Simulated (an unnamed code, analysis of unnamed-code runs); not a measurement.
# Charge state −1 of Cd_Zn in Li2ZnCl4 (Fd-3m), part 2 of 2

How does the lattice of Li2ZnCl4 (Fd-3m) respond to Cd_Zn at charge −1, and which states lie at the filling edge? The model is a cell of 56 host atoms with 1 Zn taken out and 1 Cd put in.

unnamed code; plane-wave PAW DFT, PBEsol; relaxation and single points of a defect supercell at fixed charge in a uniform background.

So far: Starting point; Relaxing the atoms, PBEsol.

### Step 3. Single point

Level of this step: plane-wave PAW DFT, PBEsol; single point of a charged defect supercell on the structure relaxed with PBEsol; PAW set soft_1 (unnamed code).

This run also reports how far each state near the gap is spread, and the spin density at the nuclei.

qm1_M1.point/input.yaml reads:

```yaml
crystal:
  checkpoint: "../qm1_M1.relax_smeared.run"
  host: checkpoint
total_charge: -1
basis:
  ecutwfc: 420
  xc_grid: 2
hamiltonian:
  xc: pbesol
  pseudopotentials: { kind: paw, paw: { folder: soft_1 }, xc_functional: pbe }
kpoints:
  mp_grid: { grid: [1, 1, 1] }
magnetization:
  spin_polarized: true
  initial_magnetization: 1
  spin_locking: { lock_magnetization: hard }
scf:
  occupations: { method: fermi_dirac, width: 0.01 }
  max_iter: 80
output:
  forces: true
  eigenvalues: true
  charged_corrections:
    epsilon: 3.24
    static_epsilon: 8.04
    defect_position: [0.25, 0.25, 0.25]
  eigenstates: { localisation: true }
  populations: true
  efg: {}
  band_densities: [{ bands: [v1, v1] }, { bands: [c1, c1] }]
  write_density: true
  write_potential: true
  volumetric_format: npy
  elf: true
checkpoint:
  read: "../qm1_M1.relax_smeared.run"
  write: "../qm1_M1.point.run"
  compress: false
  write_wavefunctions: false
  write_every: 100000
```

Command:

```
$ dft run input.yaml --threads 4 --pin off --max-ram 7536MiB --backend cpu --events-out ev --progress --plain --runs-dir out
```

Numbers of over 12 decimals in the logs are rounded to 6 here.

Output:

```text
[...]
crystal.checkpoint: the structure is that of <dir>, a `relax` run, at its step 8: its result, under pbesol at a charge of -1 e; 56 atoms read, 0 with a starting moment; crystal.structure_sha256 for this input is
Cd: output.efg is read without spin–orbit coupling, which moves field gradients at and beside such atoms by some per cent and up to a factor of two; PAW files take it under magnetization.noncollinear and magnetization.spin_orbit
[...]
Crystal: 56 atoms, lattice volume = 1071.315 Å³
Basis set: ecut = 420 eV, 20863 PW (Γ), exchange–correlation on 144×144×144 points (8 copies of the dense FFT grid, shifted against one another)
Bands: 245, of which v1, the nominal top of the filled ones, is band 189 counted from 1 (188 counted from 0)
Symmetry: 1 space group operations
[...]
k-points: 1
[...]
Starting moments: Σ|m| = 1 μB on 56 of 56 sites; this step starts from the density that it was given
[...]
SCF iter   1: F=—  HF=-68422.981041 eV  |F-HF|=—  |Δ(HF+E_count)|=         —  Δρ=3.27e-7 (↑3.27e-7 ↓2.79e-7)  dr2=3.15e-9  dr2_m=2.06e-10  M=1.000 μB ∫|m|=1.071 μB  β_m=0.30  ethr=2.70e-12  ⟨swp⟩=3.0  Hψ=1193  notcnv=0
[...]
SCF iter   2: F=-68422.981041 eV  HF=-68422.981041 eV  |F-HF|=9.02e-10  |Δ(HF+E_count)|=  5.53e-10  Δρ=2.36e-7 (↑2.36e-7 ↓2.01e-7)  dr2=1.54e-9  dr2_m=1.18e-10  M=1.000 μB ∫|m|=1.071 μB  ethr=1.00e-12  ⟨swp⟩=6.0  Hψ=2141  notcnv=0
SCF 1 converged in 2 iterations: F = -68422.981041 eV  dr2 = 1.54e-9
[...]
SCF converged after 2 iterations
Magnetization: 1.0000 μB (189.0000 up, 188.0000 down)
Absolute magnetization: 1.0804 μB (∫|ρ↑−ρ↓|, with the PAW one-centre terms)
[...]
Per-site moments (μB) at R_I (Å): [(0.00200425, 0.987618), (0.00200383, 0.987639), (0.00200477, 0.987538), [... 53 left out ...]
Free energy (F): -68422.981041 eV
[...]
Internal energy: -68422.981041 eV  (E = F + TS)
E sigma→0 (E₀):  -68422.981041 eV
Entropy (-TS):   -0.000000 eV (-0.000 meV/atom)
Fermi energy:    6.279049 (↑ 6.355008, ↓ 4.356688) eV
[...]
--- Forces (eV/Å), atoms counted from 1 ---
  atom   1  Li    -0.00007027    -0.00005805    -0.00037759
  atom   2  Li    -0.00010599     0.00065520     0.00035094
  [... 18 atoms left out ...]
  atom  21  Cd    -0.00015406    -0.00016242     0.00000329
  [... 3 atoms left out ...]
  atom  25  Cl     0.00122624    -0.00112807    -0.00092463
  [... 3 atoms left out ...]
  atom  29  Cl    -0.00138802    -0.00187404    -0.00135277
  atom  30  Cl    -0.00140987    -0.00102665    -0.00147210
  [... 2 atoms left out ...]
  atom  33  Cl     0.00153362     0.00111546     0.00152707
  [... 8 atoms left out ...]
  atom  42  Cl     0.00132441    -0.00095318     0.00114493
  atom  43  Cl     0.00161578    -0.00155394     0.00139784
  [... 1 atom left out ...]
  atom  45  Cl     0.00149194     0.00147680    -0.00069761
  [... 3 atoms left out ...]
  atom  49  Cl    -0.00093451     0.00123416    -0.00144517
  [... 3 atoms left out ...]
  atom  53  Cl    -0.00067320    -0.00087882     0.00141475
  [... 3 atoms left out ...]
  max |Σ_I F_I| component: 5.34e-6 eV/Å
--- PAW observables at the nuclei: V_zz in 10²¹ V/m², potentials from the cell's mean, atoms counted from 1 ---
  [... 40 lines on atoms farther from the defect left out ...]
  atom  21  Cd V_zz =    +0.009371   η = 0.7246   by run symmetry: allowed
            electrostatic potential = -7701.370716 V   contact ρ = 1091746.730943 e/Å³   contact ρ_s (e/Å³): all electrons +41.905592, valence +41.690809
  [... 6 lines on atoms farther from the defect left out ...]
  atom  25  Cl V_zz =    +8.074448   η = 0.0001   by run symmetry: allowed
[...]
atom  29  Cl V_zz =   +12.239357   η = 0.0018   by run symmetry: allowed
[...]
atom  30  Cl V_zz =   +12.239220   η = 0.0019   by run symmetry: allowed
[...]
atom  33  Cl V_zz =    +8.075280   η = 0.0001   by run symmetry: allowed
[...]
atom  42  Cl V_zz =   +12.239447   η = 0.0016   by run symmetry: allowed
[...]
atom  43  Cl V_zz =   +12.239607   η = 0.0016   by run symmetry: allowed
[...]
atom  45  Cl V_zz =   +12.239903   η = 0.0017   by run symmetry: allowed
[...]
atom  49  Cl V_zz =    +8.072380   η = 0.0003   by run symmetry: allowed
[...]
atom  53  Cl V_zz =    +8.072853   η = 0.0002   by run symmetry: allowed
[...]
--- Charged-cell corrections in eV (Makov–Payne, q = -1.000 e, ε = 3.240 of the electrons, 8.040 with the ions) ---
[...]
E_corr1          = +0.616182  (monopole, q²α_M/2εL)
  F Makov-Payne    = n/a  (the rows are of the electrons' constant alone; dft place-levels tells what screens the charge)
[...]
--- Band table (eV) ---
[...]
--- Löwdin populations: 56 sites ---
  site symbol       q [e]    m [muB]
     0     Li      2.3611     0.0083
     1     Li      2.3611     0.0083
  [... 18 atoms left out ...]
    20     Cd     18.9244     0.3400
  [... 3 atoms left out ...]
    24     Cl      7.6129     0.0324
  [... 3 atoms left out ...]
    28     Cl      7.6004     0.0026
    29     Cl      7.6004     0.0026
  [... 2 atoms left out ...]
    32     Cl      7.6129     0.0324
  [... 8 atoms left out ...]
    41     Cl      7.6004     0.0026
    42     Cl      7.6004     0.0026
  [... 1 atom left out ...]
    44     Cl      7.6004     0.0026
  [... 3 atoms left out ...]
    48     Cl      7.6129     0.0324
  [... 3 atoms left out ...]
    52     Cl      7.6129     0.0324
  [... 3 atoms left out ...]
  spilling = 0.006727 (of n_electrons = 377.000000)
--- Band densities, each state counted as filled ---
  window                                       electrons  max residual (eV)  cut levels
  bands: [v1, v1]                    1.000000 + 1.000000             4.8e-6           0
  bands: [c1, c1]                    1.000000 + 1.000000             4.6e-6           0
```

Elapsed: 17 s, on 4 threads of Arm Neoverse V1, shared host; peak memory 1.7 GiB; 65 s of CPU time.

From eigenstates.tsv, first k-point; energies on the run's zero. The participation number counts the atoms that a state is spread over, of 56; bands count from 0.

```csv
spin,band,energy (eV),occupation,participation,largest share on,share
down,182,2.089,1.00,18.9,Cl33,0.11
down,183,2.171,1.00,22.3,Cl25,0.08
down,184,2.171,1.00,22.3,Cl53,0.08
down,185,2.339,1.00,32.8,Cl49,0.06
down,186,2.339,1.00,33.1,Cl33,0.06
down,187,2.339,1.00,32.9,Cl25,0.06
down,188,6.363,0.00,19.4,Cd21,0.18
down,189,6.565,0.00,26.5,Cd21,0.09
down,190,7.776,0.00,12.3,Cd21,0.22
down,191,8.179,0.00,8.2,Zn17,0.28
down,192,8.179,0.00,9.5,Zn18,0.25
up,183,2.159,1.00,22.9,Cl25,0.08
up,184,2.160,1.00,22.9,Cl25,0.08
up,185,2.328,1.00,33.8,Cl49,0.05
up,186,2.328,1.00,34.0,Cl33,0.05
up,187,2.328,1.00,33.8,Cl25,0.05
up,188,6.195,1.00,10.7,Cd21,0.27
up,189,6.515,0.00,21.6,Zn17,0.09
up,190,7.628,0.00,14.1,Cd21,0.19
up,191,8.163,0.00,8.3,Zn17,0.28
up,192,8.163,0.00,9.7,Zn18,0.24
up,193,8.163,0.00,8.3,Zn20,0.29
```

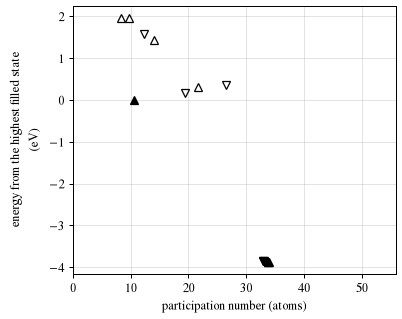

States next to the filling edge at the first k-point: energy against spread. Filled marks are occupied, open marks empty; triangles up and down are the spins.

Under PBEsol at the zone centre alone, the highest filled state is spin up, spread over 11 of 56 atoms, and the lowest empty one, 0.17 eV above it, is spin down, spread over 19 of 56 atoms.

Valence electrons by atom (Löwdin), nearest atoms first, with the excess over far atoms of the same element, which can also hold differences between inequivalent host sites (the log counts sites from 0):

```csv
atom,distance from the centre (Å),electrons,excess
Cd21,0.00,18.924,-
Cl25,2.55,7.613,0.009
Cl49,2.55,7.613,0.009
Cl53,2.55,7.613,0.009
Cl33,2.55,7.613,0.009
Cl29,4.24,7.600,-0.003
Cl45,4.24,7.600,-0.004
Cl42,4.24,7.600,-0.004
```

The largest moments in the atoms' spheres: Cd21 0.12, Cl25 0.03, Cl33 0.03, Cl53 0.03, Cl49 0.03, Zn23 0.02 μB.

Contact couplings A = (2/3) μ0 ge μB gN μN ρs / (2S h), for each element's most abundant magnetic isotope:

```csv
atom,isotope,distance from the centre (Å),contact spin density (e/Å³),A (MHz)
Cd21,111Cd,0.00,41.9,-5912.3
Zn23,67Zn,7.23,4.71,195.6
Zn24,67Zn,7.23,4.71,195.5
Zn22,67Zn,7.23,4.71,195.5
Cl25,35Cl,2.55,1.53,99.2
Cl33,35Cl,2.55,1.53,99.1
Cl53,35Cl,2.55,1.53,99.1
Cl49,35Cl,2.55,1.53,99.1
Cl27,35Cl,5.56,0.675,43.9
Cl26,35Cl,5.56,0.675,43.8
```

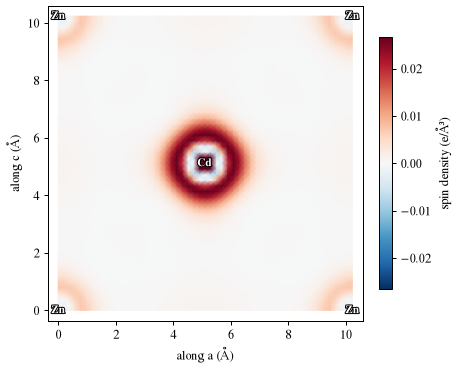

Spin density in the ac plane at fractional y = 0.250, through the centre, with atoms of Cd and Zn within 0.45 Å of it.

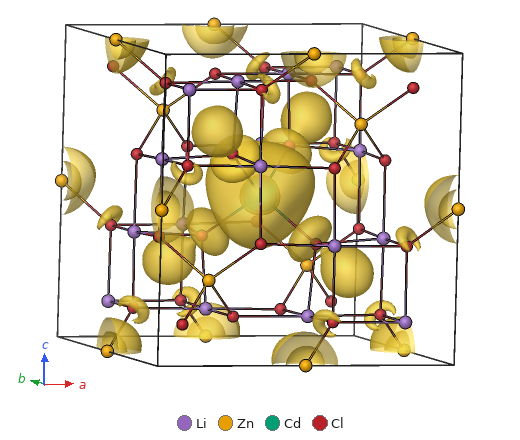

Surfaces of spin density = ±0.005 e/Å³, which hold about 50 % of the integral of its size. The two colours are the two signs.

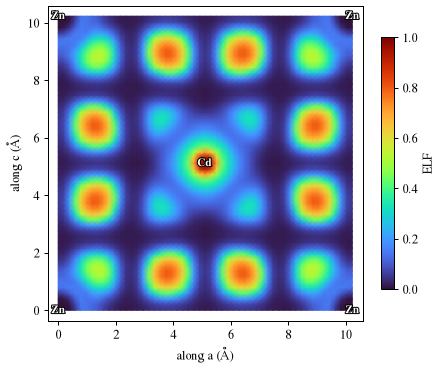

ELF in the ac plane at fractional y = 0.250, through the centre, with atoms of Cd and Zn within 0.45 Å of it. It is the smooth field of the valence electrons, not physical close to the nuclei.

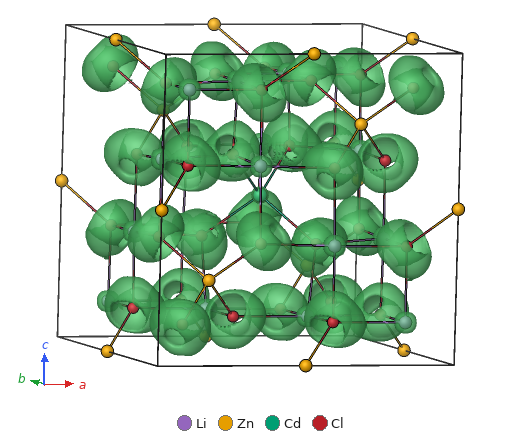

Surface of ELF = 0.85.

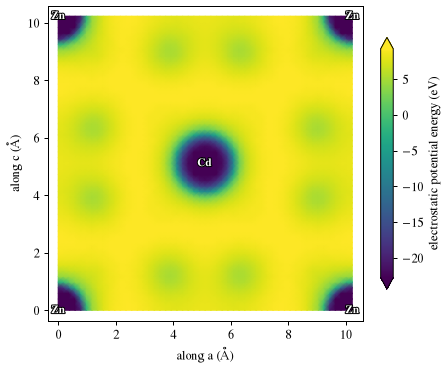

Electrostatic potential energy in the ac plane at fractional y = 0.250, through the centre, with atoms of Cd and Zn within 0.45 Å of it. With pseudopotentials it is smooth inside the atoms' cores, unlike the true potential.

From the caveats of place-levels on the PBEsol run of this state at the zone centre alone, each cut to its opening words:

- charge −1 (1 μB): it parts from the run at its places by a charge that spreads by about 2.4 Å along one vector (1.8 Å or more is wide), by its potential at epsilon 3.24, taken [...]
- charge −1 (1 μB): its only k-point is the zone centre, where a defect's energies can be off by tenths of an eV or more
- charge −1 (1 μB): its alignment with the host at atomic sites is doubtful: the mean over the far sites moves by +0.0644 eV from their farther parts to their nearer, more than [...]
- charge −1 (1 μB): flagged: stability check not made

### Step 4. What came out

```
charge                                                                 : −1
total moment                                                           : 1.00 μB, locked in the input
energy gained in the first finished relaxation of this state as set up : 1.16 eV, from the randomly displaced start
largest displacement from the ideal sites                              : 0.28 Å
neighbours of Cd21                                                     : Cl 2.55, Cl 2.55, Cl 2.55, Cl 2.55, Cl 4.24, Cl 4.24, Cl 4.24, Cl 4.24, Cl 4.24, Cl 4.24, Cl 4.25, Cl 4.25, Cl 4.25, Cl 4.25 Å
move of Cd21 off its site                                              : 0.00 Å
highest filled state at the first k-point                              : spin up, spread over 11 of 56 atoms
lowest empty state at the first k-point                                : 0.17 eV above it, spin down, spread over 19 of 56 atoms
```

**Reading.** At charge −1 the cell relaxes by 1.16 eV from its start (a figure that depends in part on that start) in its first finished relaxation; after the last one (PBEsol) atoms stand up to 0.28 Å from the ideal sites; at the first k-point the highest filled state is spread over 11 of 56 atoms and the lowest empty one lies 0.17 eV above it. place-levels (PBEsol) holds charge −1 at 1 μB. The energy fell by 1.164 eV from the randomly displaced start; against the sites as typed, Cl25 ends farthest off, by 0.28 Å. Against a neutral run at the same places, place-levels reads the difference in charge as wide (2.35 Å where it is widest against the cell, wide from 1.77 Å); the carrier so read can be that of either run. Under PBEsol the spin or a carrier reads as spread out; as far as it is, those hyperfine couplings shrink as the cell grows and aren't those of a centre alone. What this leaves open: sampling at the zone centre alone can move energies of charged and open-shell states by tenths of an eV or more in cells of this size; PBEsol makes the gap too small and tends to spread out bound carriers; spin–orbit coupling, which can matter with heavy atoms, is left out.

[Logs are printed without paths, hosts, clocks, repeated set-up lines and the standing remarks that a program may print on its own settings, such as how far it seeks lower states.]

[Hosts, paths, dates, database ids (printed as entryN), source tags and the programs' standing remarks are cut or masked in the printed files.]

[A defect's name tells the site on which it was built; relaxed atoms can leave that site.]

[For some hosts the program warned that the k-mesh of the response run may be too coarse for force constants and the static dielectric constant; such warnings are not shown here.]
